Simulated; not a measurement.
## Electronic structure of Sb₂O₃ in real space

```
Sb O
1.0
     0.00000    5.57000    5.57000
     5.57000    0.00000    5.57000
     5.57000    5.57000    0.00000
Sb O
8 12
Direct
  0.88489 0.88489 0.88489
  0.90467 0.36511 0.36511
  0.88489 0.88489 0.34533
  0.36511 0.90467 0.36511
  0.34533 0.88489 0.88489
  0.36511 0.36511 0.36511
  0.88489 0.34533 0.88489
  0.36511 0.36511 0.90467
  0.81202 0.18798 0.18798
  0.43798 0.06202 0.43798
  0.18798 0.81202 0.81202
  0.06202 0.43798 0.06202
  0.18798 0.81202 0.18798
  0.43798 0.43798 0.06202
  0.81202 0.18798 0.81202
  0.06202 0.06202 0.43798
  0.43798 0.06202 0.06202
  0.18798 0.18798 0.81202
  0.06202 0.43798 0.43798
  0.81202 0.81202 0.18798
```

Space group Fd-3m.

Theory: DFT LDA, scalar-relativistic, plane waves, PAW.

In a PAW calculation such maps are meaningful between the atoms, not at the nuclei.

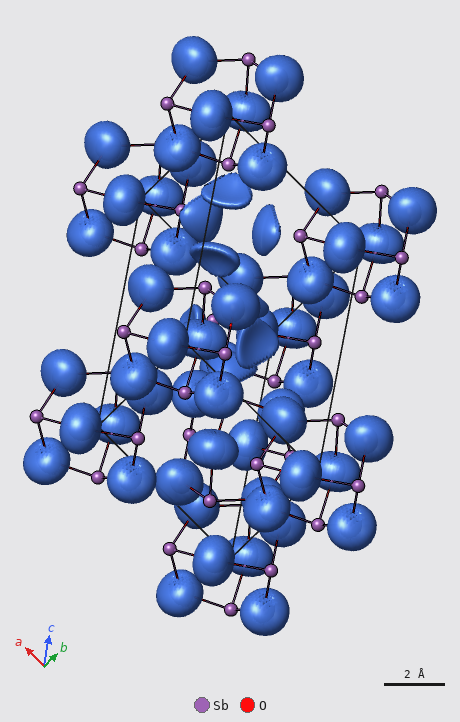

Figure 1. Isosurface of the ELF at 0.75 (blue), seen at an oblique angle. Core shells and regions of very low density are left out. Sticks mark near contacts.

### Describe the localisation domains.

The surface consists of eight lobes on Sb, pointing away from the bonds (lone pairs) and twelve regions wrapped around O (the valence shell of each), counted in one cell of 20 atoms. Any copies at cell faces, edges or corners count once. Along the contacts the grid gives the following. Sb–O (1.99 Å): the ELF peaks at about 0.80 in the valence shell of O, 0.6 Å from its nucleus, and is about 0.30 at the midpoint: no shared electron pair shows on this line.

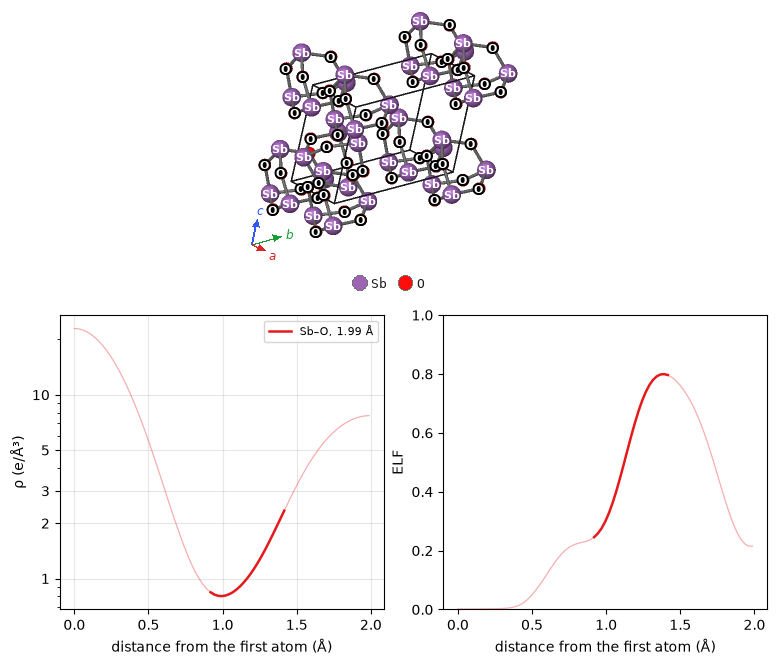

Figure 2. Valence charge density (pseudo) and electron localisation function along straight lines between neighbouring atoms. Thin, pale parts lie inside the atomic spheres. The structure is drawn too.

### What can be read from the curves?

Sb–O (1.99 Å): ρ is about 0.8 e/Å³ halfway; the ELF peaks at about 0.80 in the valence shell of O, 0.6 Å from its nucleus, and is about 0.30 at the midpoint (no shared electron pair shows on this line).

### Does the calculation make it a metal, or give it a gap?

It is gapped, with a Kohn–Sham gap of 3.1 eV on the k-point mesh (the band edges may lie off the mesh, which would make the gap smaller).

The LDA relaxation behind this (20 atoms in its input) needed 17 s of wall time on 8 threads of AMD EPYC 7R43 (Zen 3), with a peak memory of 1.4 GiB. The command was `dft run input.yaml --threads 8 --pin off --max-ram 28672MiB --backend cpu --events-out ev --progress --plain --runs-dir out`. The host was shared, so the time is rough. The program was a development build.
